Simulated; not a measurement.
# Hf4CN4: geometry relaxation (part 1 of 3)

System: Hf4CN4 (slab, 9 atoms in the cell).
Method: DFT PBEsol, scalar-relativistic, plane waves, PAW, no spin polarisation.

The structure derives from an entry of the Crystallography Open Database. The input holds or restrains some coordinates. Forces given for the steps count only the free coordinates. It belongs to a series of runs on one base structure; here: C over the place (0/6, 3/6) of the surface cell, its height relaxed.

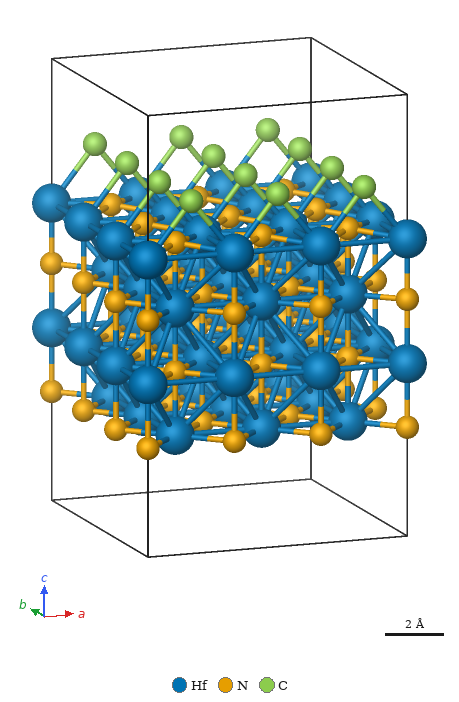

Figure 1. The starting structure (ball-and-stick view of the 3 × 3 repeat of the cell, with the vacuum cut short, seen slightly off an axis). An atom can appear more than once, as a periodic image.

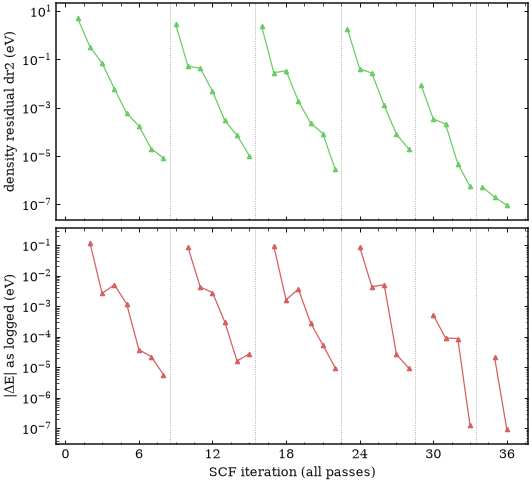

Figure 2. Convergence of the self-consistent field: density residual dr2 and size of the energy change against the SCF iteration. The dotted lines part the SCF passes of the relaxation: geometry steps, rejected trials and re-solves on a re-selected basis. The 6 passes take 3 to 8 iterations each, 36 in all.

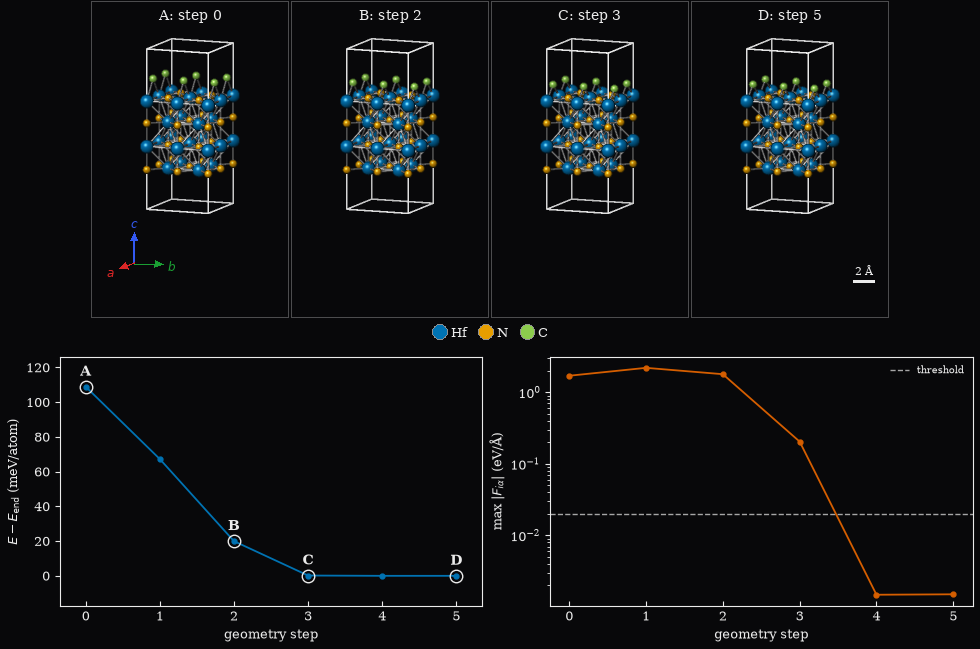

Figure 3. Frames of the restrained relaxation (ball-and-stick view of the 2 × 2 repeat of the cell, with the vacuum cut short, seen slightly off an axis) above the curves, on which the letters mark them (the first geometry is step 0 here and step 1 in the log).

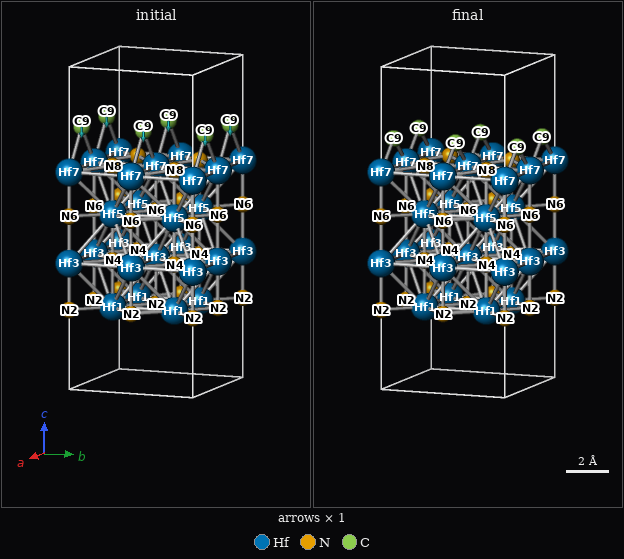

Figure 4. Before (left) and after (right) the restrained relaxation, at one scale (ball-and-stick view of the 2 × 2 repeat of the cell, with the vacuum cut short, seen slightly off an axis). The teal arrows give the displacements, at true length. The energy falls by 109 meV per atom in 5 geometry steps. The largest force component goes from 1.7 to 0.0015 eV/Å. C9 moves most: 0.57 Å. Hf and N stay in place. The cell stays as it was. Distances before and after: Hf7–C9 2.525 → 2.113 Å. Among the angles that change: Hf7–C9–Hf7 78.2° → 97.7°. (Atoms are counted from 1 in the order of the input.)

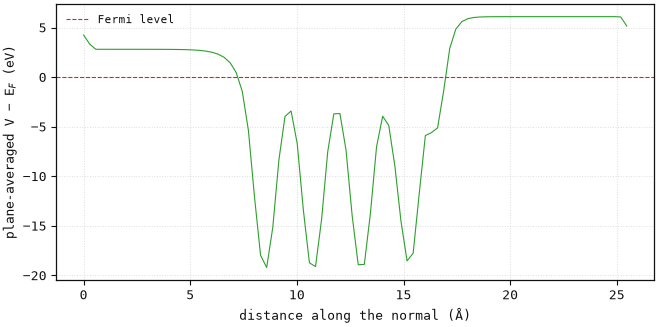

Figure 5. Plane average of the electrostatic potential energy of an electron across the cell, from the Fermi level. The vacuum level lies 6.10 eV above the Fermi level on the upper side and 2.81 eV on the lower.

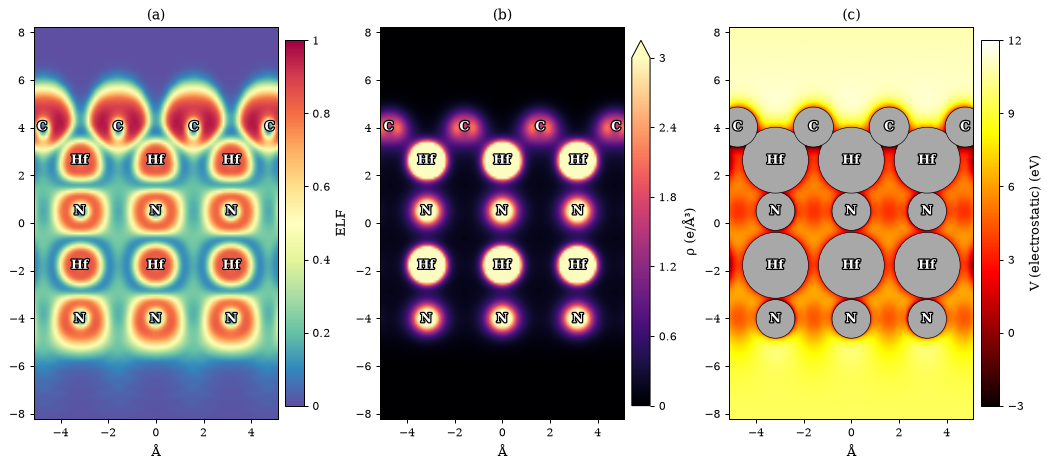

Figure 6. (a) ELF; (b) valence pseudo-density; (c) electrostatic potential energy of an electron on the (010) plane of the calculation cell, a cut from vacuum to vacuum. Grey discs, where drawn, cover atomic cores. The section cuts through N, Hf and C sites. Hf–C (2.11 Å): the density is about 0.86 e/Å³ at the midpoint; the ELF is about 0.35 at the midpoint. Hf–N (2.14 Å): ρ is about 0.7 e/Å³ halfway; the ELF peaks at about 0.80 in the valence shell of N, 0.6 Å from its nucleus, and drops to about 0.15 between the two atoms; a polar contact without a shared pair, in a metal. Hf–N (2.25 Å): ρ is about 0.53 e/Å³ halfway; the ELF is about 0.15 at the midpoint; a polar contact without a shared pair, in a metal. Hf–Hf (3.18 Å): ρ at the midpoint is about 0.19 e/Å³; the ELF is about 0.15 at the midpoint; no localised pair between them. The density dies away to nearly zero in the vacuum. The strong features right at Hf lie inside the PAW spheres (semicore, d or f shells) and say nothing about bonding. In a PAW calculation such maps are meaningful between the atoms, not at the nuclei.

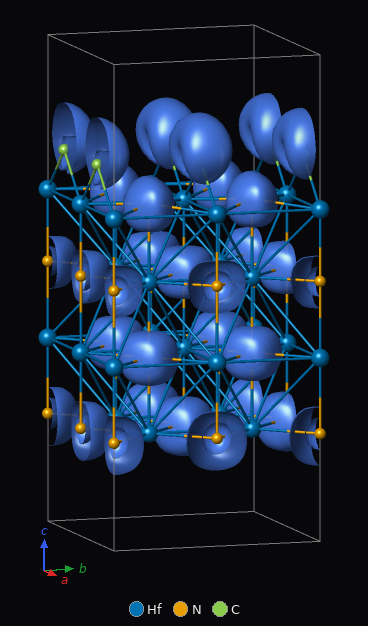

Figure 7. Isosurface of the electron localisation function at 0.7 (blue), seen slightly off an axis. Core shells and regions of very low density are left out. Sticks mark near contacts. Values along the shortest contacts: Hf–C (2.11 Å): the ELF is about 0.35 at the midpoint. Hf–N (2.14 Å): the ELF peaks at about 0.80 in the valence shell of N, 0.6 Å from its nucleus, and drops to about 0.15 between the two atoms (a polar contact without a shared pair, in a metal).

The input that produced these results follows, with the program's output.

The input:
```yaml
crystal:
  lattice:
    - [3.1830776023, 0.0, 0.0]
    - [0.0, 3.1830776023, 0.0]
    - [0.0, 0.0, 25.752327273]
  atoms:
    - { symbol: Hf, position: [0.5, 0.5, 0.330067256] }
    - { symbol: "N", position: [0.0, 0.0, 0.330067256] }
    - { symbol: Hf, position: [0.0, 0.0, 0.4174681241] }
    - { symbol: "N", position: [0.5, 0.5, 0.4174681241] }
    - { symbol: Hf, position: [0.5, 0.5, 0.5047187379] }
    - { symbol: "N", position: [0.0, 0.0, 0.505813582] }
    - { symbol: Hf, position: [0.0, 0.0, 0.5887746984] }
    - { symbol: "N", position: [0.5, 0.5, 0.5949915616] }
    - { symbol: C, position: [0.5, 1.0, 0.664888157] }
basis:
  ecutwfc: 420
kpoints:
  mp_grid: { grid: [9, 9, 1] }
hamiltonian:
  xc: pbesol
scf:
  occupations: { method: gaussian, width: 0.1 }
output:
  forces: true
  eigenvalues: true
  write_density: true
  write_potential: true
  elf: true
  volumetric_format: npy
relax:
  adjacent_minimum: "off"
  f_tol: 0.02
  max_steps: 25
  constraints: [{ sites: [0, 1, 2, 3, 4, 5, 6, 7] }, { site: 8, fix: xy }]
efield:
  axis: 3
  dipole_correction: true
  ramp_width: 0.04
```

Command:
```bash
dft run input.yaml --threads 2 --pin off --max-ram 5120MiB --backend cpu --events-out ev --progress --plain --runs-dir out
```

The program's output:
```
Engine: dft, x86_64-unknown-linux-gnu
Pseudopotentials: kind: paw
Pseudopotential: Hf, paw, valence charge 26, recommended cutoff 420 eV (normal), Hf.paw
Pseudopotential: N, paw, valence charge 5, recommended cutoff 420 eV (normal), N.paw
Pseudopotential: C, paw, valence charge 4, recommended cutoff 420 eV (normal), C.paw
Functional definition: PBEsol
  exchange = pbesol_x
  correlation = pbesol_c
Crystal: 9 atoms, lattice volume = 260.922 Å³
Basis set: ecut = 420 eV, 5135 PW (Γ), exchange–correlation on 48×48×360 points (8 copies of the dense FFT grid, shifted against one another)
Bands: 77, of which v1, the nominal top of the filled ones, is band 64 counted from 1 (63 counted from 0)
Symmetry: 4 space group operations
Space group: Pmm2 (ITA 25), of the structure as read, at distance tolerance 6.4e-5 Å
k-points: 25 of 81
Non-local potential: Hf, projectors of the file, l = 0: 3, l = 1: 2, l = 2: 2, l = 3: 3
Non-local potential: N, projectors of the file, l = 0: 2, l = 1: 2, l = 2: 1
Non-local potential: C, projectors of the file, l = 0: 2, l = 1: 2, l = 2: 1
PAW form: soft (Blöchl's): semilocal exchange-correlation on the pseudo side does not see the compensation charge
PAW frozen core: Hf, regenerated for the run's functional, and the local potential with it (the file was generated under x = pbe(κ = 0.804, μ = 0.2195149727645171), c = pbe(β = 0.06672455060314922))
PAW frozen core: N, regenerated for the run's functional, and the local potential with it (the file was generated under x = pbe(κ = 0.804, μ = 0.2195149727645171), c = pbe(β = 0.06672455060314922))
PAW frozen core: C, regenerated for the run's functional, and the local potential with it (the file was generated under x = pbe(κ = 0.804, μ = 0.2195149727645171), c = pbe(β = 0.06672455060314922))
PAW one-centre angular grid: Hf, 590 points (default); XC on 64 Gauss nodes
PAW one-centre angular grid: N, 110 points (default); XC on 64 Gauss nodes
PAW one-centre angular grid: C, 110 points (default); XC on 64 Gauss nodes
Initial density: superposition of atomic densities (neutral atoms: chi_scale 0, normalization atom), corrected by the library's trained network
Initial wavefunctions: pseudopotential atomic-orbital guess
Functional: x = pbesol(κ = 0.804, μ = 0.12345679012345678), c = pbesol(β = 0.046)
SCF iter   1: F=—  HF=-64159.594427 eV  |F-HF|=—  |Δ(HF+E_count)|=         —  Δρ=1.36e-2  dr2=5.07e0  ethr=1.77e-3  p=-0.211 e·Å  D=-1.46e-1 V/Å  ΔV_dip=3.77 eV  dr2_dipole=2.51e0  V_vac-E_F(+/−)=6.70/2.93 eV  ⟨swp⟩=6.8  Hψ=8090  notcnv=0  defer=7
efield: sawtooth ramp at fractional position 0.9775 (placed from the atoms, in the widest stretch of the axis that holds none; the zero of the levels goes with the place), width 0.0400; the density the first Hamiltonian is built on has a dipole p = -0.211 e·Å; the dipole correction subtracts the counter field D = -1.46e-1 V/Å, which shifts the + side's vacuum level by +3.77 eV against the − side's; the planar-averaged density in the ramp window peaks in size at 2.9e-5 e/Å³
preconditioner: auto → LDOS  [metal: Δε(μ)=0.008 eV  Ē_g=16.973 eV  σ=0.100 eV  W_gap=0.05  n_scr=62 (ndim 8)  ℏωp=25.2 eV  f_vac=0.561  D(μ)=6.99/eV (n_scr^D=54)  β→1.0]
SCF iter   2: F=—  HF=-64159.472787 eV  |F-HF|=—  |Δ(HF+E_count)|=   1.22e-1  Δρ=5.05e-3  dr2=3.39e-1  ethr=1.77e-3  p=-0.190 e·Å  D=-1.32e-1 V/Å  ΔV_dip=3.39 eV  dr2_dipole=1.26e-1  V_vac-E_F(+/−)=6.34/2.95 eV  ⟨swp⟩=2.0  Hψ=2376  notcnv=0  defer=157
SCF iter   3: F=—  HF=-64159.475405 eV  |F-HF|=—  |Δ(HF+E_count)|=   2.62e-3  Δρ=2.72e-3  dr2=6.92e-2  ethr=2.65e-4  p=-0.188 e·Å  D=-1.30e-1 V/Å  ΔV_dip=3.35 eV  dr2_dipole=1.46e-2  V_vac-E_F(+/−)=6.28/2.93 eV  ⟨swp⟩=2.6  Hψ=3272  notcnv=0  defer=157
SCF iter   4: F=—  HF=-64159.470349 eV  |F-HF|=—  |Δ(HF+E_count)|=   5.06e-3  Δρ=1.01e-3  dr2=6.20e-3  ethr=5.40e-5  p=-0.188 e·Å  D=-1.30e-1 V/Å  ΔV_dip=3.36 eV  dr2_dipole=2.58e-4  V_vac-E_F(+/−)=6.25/2.89 eV  ⟨swp⟩=2.0  Hψ=3412  notcnv=0  defer=157
SCF iter   5: F=—  HF=-64159.469163 eV  |F-HF|=—  |Δ(HF+E_count)|=   1.19e-3  Δρ=3.18e-4  dr2=5.97e-4  ethr=4.85e-6  p=-0.188 e·Å  D=-1.31e-1 V/Å  ΔV_dip=3.37 eV  dr2_dipole=8.75e-6  V_vac-E_F(+/−)=6.24/2.87 eV  ⟨swp⟩=3.1  Hψ=4074  notcnv=0  defer=157
SCF iter   6: F=—  HF=-64159.469125 eV  |F-HF|=—  |Δ(HF+E_count)|=   3.77e-5  Δρ=1.42e-4  dr2=1.77e-4  ethr=4.66e-7  p=-0.189 e·Å  D=-1.31e-1 V/Å  ΔV_dip=3.38 eV  dr2_dipole=1.48e-5  V_vac-E_F(+/−)=6.24/2.85 eV  ⟨swp⟩=2.7  Hψ=3484  notcnv=0  defer=157
SCF iter   7: F=—  HF=-64159.469147 eV  |F-HF|=—  |Δ(HF+E_count)|=   2.25e-5  Δρ=5.13e-5  dr2=2.04e-5  ethr=1.38e-7  p=-0.190 e·Å  D=-1.32e-1 V/Å  ΔV_dip=3.40 eV  dr2_dipole=3.41e-7  V_vac-E_F(+/−)=6.24/2.84 eV  ⟨swp⟩=2.6  Hψ=3281  notcnv=0  defer=157
SCF iter   8: F=-64159.469151 eV  HF=-64159.469153 eV  |F-HF|=1.87e-6  |Δ(HF+E_count)|=   5.80e-6  Δρ=2.06e-5  dr2=8.32e-6  ethr=7.81e-9  p=-0.191 e·Å  D=-1.32e-1 V/Å  ΔV_dip=3.41 eV  dr2_dipole=2.45e-7  V_vac-E_F(+/−)=6.23/2.83 eV  ⟨swp⟩=23.4  Hψ=26040  notcnv=0
SCF 1 converged in 8 iterations: F = -64159.469151 eV  dr2 = 8.32e-6
  greatest PAW one-centre occupation: 0.998 electrons in one spin orbital (limit 2), on the Hf atom at site 0 (counted from 0), in its partial waves of l = 3
relax step   1: F+E_penalty+E_count = -64159.46915139 eV  Δ(F+E_penalty+E_count) = +0.000e0 eV  max|allowed force component| = 1.709e0 eV/Å  Δτ_max = 0.0000 Å  (8 SCF iters, dr2 threshold 1.00e-5 eV, accepted)
Initial density: handed on by an earlier stage of this run
Initial wavefunctions: those handed on with the density
iter 1 solved again at ethr=2.11e-3 eV; its pass at ethr=3.10e-3 eV (dr2=2.70e0 eV) is discarded
```

Cost: the PBEsol relaxation behind this (9 atoms in its input) took 2.6 min on 2 threads of Intel Xeon Platinum 8375C (Ice Lake), with a peak memory of 0.85 GiB. The host was shared, so the time is rough. The program was a development build.
